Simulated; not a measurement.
Phonon calculation of ZnPt (part 1 of 2)

The run: phonon calculation of ZnPt (P4/mmm, 2 atoms in the cell). Method and program: DFT, PBEsol, plane waves, PAW, no spin polarisation.

The structure derives from an entry of the Crystallography Open Database. It belongs to a series of runs on one base structure; here: displacement of 0.03 Å, PAW files. Figures and captions count atoms from 1; the log counts them from 0 in places.

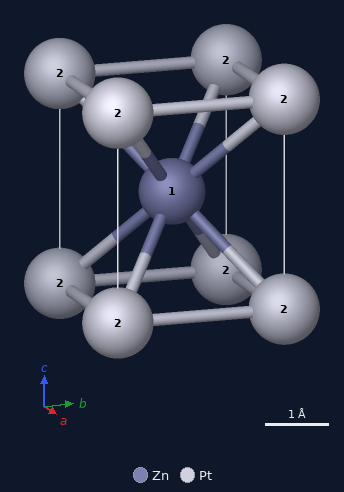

*The structure as given in the input (ball-and-stick view of the cell of the calculation, seen slightly off an axis; atoms are numbered from 1 in the order of the input). An atom can appear more than once, as a periodic image.*

Near neighbours in the periodic cell (some may lie outside the picture): Zn has 8 Pt at 2.65 Å and 4 Zn at 2.83 Å; Pt has 4 Pt at 2.83 Å and 8 Zn at 2.65 Å.

**The input**
```yaml
crystal:
  lattice:
    - [2.83440913504, 0.0, 0.0]
    - [0.0, 2.83440913504, 0.0]
    - [0.0, 0.0, 3.47387890645]
  atoms:
    - { symbol: Zn, position: [0.5, 0.5, 0.5] }
    - { symbol: Pt, position: [0.0, 0.0, 0.0] }
kpoints:
  mp_grid: { grid: [14, 14, 12] }
scf:
  occupations: { method: fermi_dirac, width: 0.08 }
hamiltonian:
  xc: pbesol
  pseudopotentials: { kind: paw }
phonons:
  qmesh: [2, 2, 2]
  qpath:
    path:
      - [0.0, 0.0, 0.0]
      - [0.0, 0.5, 0.0]
      - [0.5, 0.5, 0.0]
      - [0.0, 0.0, 0.0]
      - [0.0, 0.0, 0.5]
      - [0.0, 0.5, 0.5]
      - [0.5, 0.5, 0.5]
      - [0.0, 0.0, 0.5]
      - [0.0, 0.5, 0.0]
    npoints: 6
  temperatures: { t_min: 0, t_max: 1000, t_step: 100 }
  amplitude: 0.03
```

Run as:
```bash
dft run input.yaml --threads 1 --pin off --max-ram 3072MiB --backend cpu --events-out ev --progress --plain --runs-dir out
```

**The program's output**
```
Engine: dft, aarch64-unknown-linux-gnu
Pseudopotentials: kind: paw
Pseudopotential: Zn, paw, valence charge 12, recommended cutoff 420 eV (normal), Zn.paw
Pseudopotential: Pt, paw, valence charge 18, recommended cutoff 420 eV (normal), Pt.paw
Functional definition: PBEsol
  exchange = pbesol_x
  correlation = pbesol_c
Crystal: 8 atoms, lattice volume = 111.635 Å³
Basis set: ecut = 420 eV, 2201 PW (Γ), exchange–correlation on 40×80×96 points (8 copies of the dense FFT grid, shifted against one another)
Bands: 71, of which v1, the nominal top of the filled ones, is band 60 counted from 1 (59 counted from 0)
Symmetry: 32 space group operations
k-points: 128 of 588
Non-local potential: Zn, projectors of the file, l = 0: 2, l = 1: 2, l = 2: 3, l = 3: 1
Non-local potential: Pt, projectors of the file, l = 0: 3, l = 1: 2, l = 2: 2, l = 3: 1
PAW form: soft (Blöchl's): semilocal exchange-correlation on the pseudo side does not see the compensation charge
PAW frozen core: Zn, regenerated for the run's functional, and the local potential with it (the file was generated under x = pbe(κ = 0.804, μ = 0.2195149727645171), c = pbe(β = 0.06672455060314922))
PAW frozen core: Pt, regenerated for the run's functional, and the local potential with it (the file was generated under x = pbe(κ = 0.804, μ = 0.2195149727645171), c = pbe(β = 0.06672455060314922))
PAW one-centre angular grid: Zn, 590 points (default); XC on 64 Gauss nodes
PAW one-centre angular grid: Pt, 590 points (default); XC on 64 Gauss nodes
Initial density: handed on by an earlier stage of this run
Initial wavefunctions: those handed on with the density
Functional: x = pbesol(κ = 0.804, μ = 0.12345679012345678), c = pbesol(β = 0.046)
SCF iter   1: F=—  HF=-62663.482777 eV  |F-HF|=—  |Δ(HF+E_count)|=         —  Δρ=1.07e-6  dr2=9.72e-10  ethr=8.33e-12  ⟨swp⟩=3.3  Hψ=24142  notcnv=0
preconditioner: auto → Kerker (q_TF=auto, 2.761 Å⁻¹)  [metal: Δε(μ)=0.020 eV  Ē_g=10.107 eV  σ=0.080 eV  W_gap=0.06  n_scr=40 (ndim 8)  ℏωp=33.0 eV  f_vac=0.000  D(μ)=1.67/eV (n_scr^D=8)]
SCF iter   2: F=-62663.482777 eV  HF=-62663.482777 eV  |F-HF|=1.75e-10  |Δ(HF+E_count)|=  6.55e-11  Δρ=5.65e-7  dr2=2.90e-10  ethr=1.00e-12  ⟨swp⟩=3.1  Hψ=24610  notcnv=0
SCF 1 converged in 2 iterations: F = -62663.482777 eV  dr2 = 2.90e-10
  greatest PAW one-centre occupation: 1.000 electrons in one spin orbital (limit 2), on the Pt atom at site 7 (counted from 0), in its partial waves of l = 0
Crystal: 2 atoms, lattice volume = 27.909 Å³
Basis set: ecut = 420 eV, 543 PW (Γ), exchange–correlation on 40×40×48 points (8 copies of the dense FFT grid, shifted against one another)
Bands: 19, of which v1, the nominal top of the filled ones, is band 15 counted from 1 (14 counted from 0)
Symmetry: 16 space group operations
k-points: 252 of 2352
Initial density: read from a saved state, or passed on in memory by an earlier SCF of this step, an earlier step, the calling program or the single point that the run made first
Initial wavefunctions: pseudopotential atomic-orbital guess
iter 1 solved again at ethr=3.00e-8 eV; its pass at ethr=3.10e-3 eV (dr2=9.01e-6 eV) is discarded
SCF iter   1: F=—  HF=-15665.870711 eV  |F-HF|=—  |Δ(HF+E_count)|=         —  Δρ=8.14e-7  dr2=7.82e-11  ethr=3.00e-8  ⟨swp⟩=3.0  Hψ=34526  notcnv=0
eigensolver tolerance schedule: the retry pair's looser diagonalisation over-reported the residual by 115131.23 of it (diagonalisation noise at an unbounded share of the residual, at the tolerance the schedule requests for it); recorded, not acted on — ethr = c·dr2/N_el stays at c = 1.0e-1
preconditioner: auto → none  [metal: Δε(μ)=0.020 eV  Ē_g=11.915 eV  σ=0.080 eV  W_gap=0.06  n_scr=6 (ndim 8)  ℏωp=33.0 eV  f_vac=0.000  D(μ)=0.42/eV (n_scr^D=0)]
iter 2 did not close the SCF: its close was put off for the readings that it lacked (scf_convergence_deferred on its scf_iter line)
SCF iter   2: F=-15665.870694 eV  HF=-15665.870694 eV  |F-HF|=3.64e-12  |Δ(HF+E_count)|=   1.67e-5  Δρ=3.06e-7  dr2=1.62e-11  ethr=1.00e-12  ⟨swp⟩=3.1  Hψ=11013  notcnv=0
iter 3 did not close the SCF: its close was put off for the readings that it lacked (scf_convergence_deferred on its scf_iter line)
SCF iter   3: F=-15665.870694 eV  HF=-15665.870694 eV  |F-HF|=7.28e-12  |Δ(HF+E_count)|=  5.46e-12  Δρ=1.37e-7  dr2=1.46e-12  ethr=1.00e-12  ⟨swp⟩=1.0  Hψ=4788  notcnv=0
iter 4 did not close the SCF: its close was put off for the readings that it lacked (scf_convergence_deferred on its scf_iter line)
SCF iter   4: F=-15665.870694 eV  HF=-15665.870694 eV  |F-HF|=1.82e-12  |Δ(HF+E_count)|=  7.28e-12  Δρ=5.53e-8  dr2=5.68e-13  ethr=1.00e-12  ⟨swp⟩=1.0  Hψ=4788  notcnv=0
iter 5 did not close the SCF: its close was put off for the readings that it lacked (scf_convergence_deferred on its scf_iter line)
SCF iter   5: F=-15665.870694 eV  HF=-15665.870694 eV  |F-HF|=0.00e0  |Δ(HF+E_count)|=  1.82e-12  Δρ=1.24e-8  dr2=1.80e-14  ethr=1.00e-12  ⟨swp⟩=1.0  Hψ=4788  notcnv=0
SCF iter   6: F=-15665.870694 eV  HF=-15665.870694 eV  |F-HF|=3.64e-12  |Δ(HF+E_count)|=  3.64e-12  Δρ=5.89e-9  dr2=4.66e-15  ethr=1.00e-12  ⟨swp⟩=1.0  Hψ=10584  notcnv=0
SCF 2 converged in 6 iterations: F = -15665.870694 eV  dr2 = 4.66e-15
  greatest PAW one-centre occupation: 1.000 electrons in one spin orbital (limit 2), on the Pt atom at site 1 (counted from 0), in its partial waves of l = 0
phonons: the bands overlap, so this run is a metal and interpolates without the dipole-dipole term. If the crystal is really an insulator or semiconductor, its LO-TO splitting is missing
Symmetry: 1 space group operations
k-points: 296 of 588 (time reversal used)
iter 1 solved again at ethr=2.23e-6 eV; its pass at ethr=3.10e-3 eV (dr2=2.68e-3 eV) is discarded
SCF iter   1: F=—  HF=-62663.479971 eV  |F-HF|=—  |Δ(HF+E_count)|=         —  Δρ=2.03e-3  dr2=2.40e-3  ethr=2.23e-6  ⟨swp⟩=2.0  Hψ=97405  notcnv=0  defer=725
preconditioner: auto → Kerker (q_TF=auto, 2.761 Å⁻¹)  [metal: Δε(μ)=0.018 eV  Ē_g=10.107 eV  σ=0.080 eV  W_gap=0.05  n_scr=40 (ndim 8)  ℏωp=33.0 eV  f_vac=0.000  D(μ)=1.67/eV (n_scr^D=8)]
SCF iter   2: F=—  HF=-62663.479490 eV  |F-HF|=—  |Δ(HF+E_count)|=   4.82e-4  Δρ=1.14e-3  dr2=7.89e-4  ethr=2.00e-6  ⟨swp⟩=1.0  Hψ=20191  notcnv=0  defer=725
SCF iter   3: F=—  HF=-62663.479246 eV  |F-HF|=—  |Δ(HF+E_count)|=   2.44e-4  Δρ=1.35e-4  dr2=1.37e-5  ethr=6.57e-7  ⟨swp⟩=2.1  Hψ=32588  notcnv=0  defer=725
SCF iter   4: F=—  HF=-62663.479183 eV  |F-HF|=—  |Δ(HF+E_count)|=   6.27e-5  Δρ=7.00e-5  dr2=3.64e-6  ethr=1.14e-8  ⟨swp⟩=2.0  Hψ=33252  notcnv=0  defer=725
SCF iter   5: F=—  HF=-62663.479184 eV  |F-HF|=—  |Δ(HF+E_count)|=   9.04e-7  Δρ=2.73e-5  dr2=6.83e-7  ethr=3.04e-9  ⟨swp⟩=2.0  Hψ=26747  notcnv=0  defer=725
SCF iter   6: F=—  HF=-62663.479184 eV  |F-HF|=—  |Δ(HF+E_count)|=   1.87e-7  Δρ=5.63e-6  dr2=4.25e-8  ethr=5.69e-10  ⟨swp⟩=2.1  Hψ=31177  notcnv=0  defer=725
SCF iter   7: F=—  HF=-62663.479184 eV  |F-HF|=—  |Δ(HF+E_count)|=   1.31e-8  Δρ=7.74e-7  dr2=1.27e-9  ethr=3.54e-11  ⟨swp⟩=2.0  Hψ=33102  notcnv=0  defer=725
SCF iter   8: F=—  HF=-62663.479184 eV  |F-HF|=—  |Δ(HF+E_count)|=  2.33e-10  Δρ=5.97e-7  dr2=2.63e-10  ethr=1.05e-12  ⟨swp⟩=2.0  Hψ=33613  notcnv=0  defer=725
SCF iter   9: F=-62663.479184 eV  HF=-62663.479184 eV  |F-HF|=1.46e-11  |Δ(HF+E_count)|=  1.89e-10  Δρ=1.49e-7  dr2=3.09e-11  ethr=1.00e-12  ⟨swp⟩=4.3  Hψ=71626  notcnv=0
SCF 3 converged in 9 iterations: F = -62663.479184 eV  dr2 = 3.09e-11
iter 1 solved again at ethr=1.57e-6 eV; its pass at ethr=3.10e-3 eV (dr2=1.88e-3 eV) is discarded
SCF iter   1: F=—  HF=-62663.480252 eV  |F-HF|=—  |Δ(HF+E_count)|=         —  Δρ=1.37e-3  dr2=1.70e-3  ethr=1.57e-6  ⟨swp⟩=2.0  Hψ=84767  notcnv=0  defer=662
preconditioner: auto → Kerker (q_TF=auto, 2.761 Å⁻¹)  [metal: Δε(μ)=0.019 eV  Ē_g=10.107 eV  σ=0.080 eV  W_gap=0.06  n_scr=40 (ndim 8)  ℏωp=33.0 eV  f_vac=0.000  D(μ)=1.67/eV (n_scr^D=8)]
SCF iter   2: F=—  HF=-62663.479863 eV  |F-HF|=—  |Δ(HF+E_count)|=   3.89e-4  Δρ=7.30e-4  dr2=6.60e-4  ethr=1.41e-6  ⟨swp⟩=1.0  Hψ=20187  notcnv=0  defer=662
SCF iter   3: F=—  HF=-62663.479694 eV  |F-HF|=—  |Δ(HF+E_count)|=   1.70e-4  Δρ=1.12e-4  dr2=3.80e-5  ethr=5.50e-7  ⟨swp⟩=2.1  Hψ=32871  notcnv=0  defer=662
SCF iter   4: F=—  HF=-62663.479631 eV  |F-HF|=—  |Δ(HF+E_count)|=   6.31e-5  Δρ=1.16e-4  dr2=1.53e-5  ethr=3.16e-8  ⟨swp⟩=2.0  Hψ=31991  notcnv=0  defer=662
SCF iter   5: F=—  HF=-62663.479620 eV  |F-HF|=—  |Δ(HF+E_count)|=   1.01e-5  Δρ=2.27e-5  dr2=3.36e-6  ethr=1.28e-8  ⟨swp⟩=2.0  Hψ=31570  notcnv=0  defer=662
SCF iter   6: F=—  HF=-62663.479620 eV  |F-HF|=—  |Δ(HF+E_count)|=   3.48e-7  Δρ=7.13e-6  dr2=2.59e-7  ethr=2.80e-9  ⟨swp⟩=2.5  Hψ=30861  notcnv=0  defer=662
SCF iter   7: F=—  HF=-62663.479620 eV  |F-HF|=—  |Δ(HF+E_count)|=   4.40e-8  Δρ=2.61e-6  dr2=2.73e-8  ethr=2.16e-10  ⟨swp⟩=1.8  Hψ=25242  notcnv=0  defer=662
SCF iter   8: F=—  HF=-62663.479620 eV  |F-HF|=—  |Δ(HF+E_count)|=   1.61e-9  Δρ=2.65e-6  dr2=5.36e-9  ethr=2.28e-11  ⟨swp⟩=2.0  Hψ=32918  notcnv=0  defer=662
SCF iter   9: F=—  HF=-62663.479620 eV  |F-HF|=—  |Δ(HF+E_count)|=   3.25e-9  Δρ=6.64e-7  dr2=9.24e-10  ethr=4.47e-12  ⟨swp⟩=2.0  Hψ=32876  notcnv=0  defer=662
SCF iter  10: F=—  HF=-62663.479620 eV  |F-HF|=—  |Δ(HF+E_count)|=  1.96e-10  Δρ=1.54e-7  dr2=1.09e-10  ethr=1.00e-12  ⟨swp⟩=2.6  Hψ=32413  notcnv=0  defer=662
SCF iter  11: F=-62663.479620 eV  HF=-62663.479620 eV  |F-HF|=1.46e-11  |Δ(HF+E_count)|=  7.28e-12  Δρ=6.12e-8  dr2=1.63e-11  ethr=1.00e-12  ⟨swp⟩=3.4  Hψ=57570  notcnv=0
SCF 4 converged in 11 iterations: F = -62663.479620 eV  dr2 = 1.63e-11
Basis set: ecut = 420 eV, 2159 PW (Γ), FFT grids on a1, a1+a2, a3, exchange–correlation on 54×54×96 points (8 copies of the dense FFT grid, shifted against one another)
Symmetry: 64 space group operations
k-points: 80 of 588
SCF iter   1: F=—  HF=-62663.482777 eV  |F-HF|=—  |Δ(HF+E_count)|=         —  Δρ=1.07e-6  dr2=9.72e-10  ethr=8.33e-12  ⟨swp⟩=3.4  Hψ=15124  notcnv=0
preconditioner: auto → Kerker (q_TF=auto, 2.761 Å⁻¹)  [metal: Δε(μ)=0.020 eV  Ē_g=10.048 eV  σ=0.080 eV  W_gap=0.06  n_scr=38 (ndim 8)  ℏωp=33.0 eV  f_vac=0.000  D(μ)=1.67/eV (n_scr^D=6)]
SCF iter   2: F=-62663.482777 eV  HF=-62663.482777 eV  |F-HF|=1.60e-10  |Δ(HF+E_count)|=  1.31e-10  Δρ=5.64e-7  dr2=2.93e-10  ethr=1.00e-12  ⟨swp⟩=3.0  Hψ=15418  notcnv=0
SCF 5 converged in 2 iterations: F = -62663.482777 eV  dr2 = 2.93e-10
Symmetry: 2 space group operations
k-points: 176 of 588 (time reversal used)
iter 1 solved again at ethr=1.92e-6 eV; its pass at ethr=3.10e-3 eV (dr2=2.31e-3 eV) is discarded
```

Time and hardware: the PBEsol phonon run behind this took 14 min of wall time on one thread of Arm Neoverse V2, with a peak memory of 1.9 GiB. The host was shared with other jobs. The program was a development build.
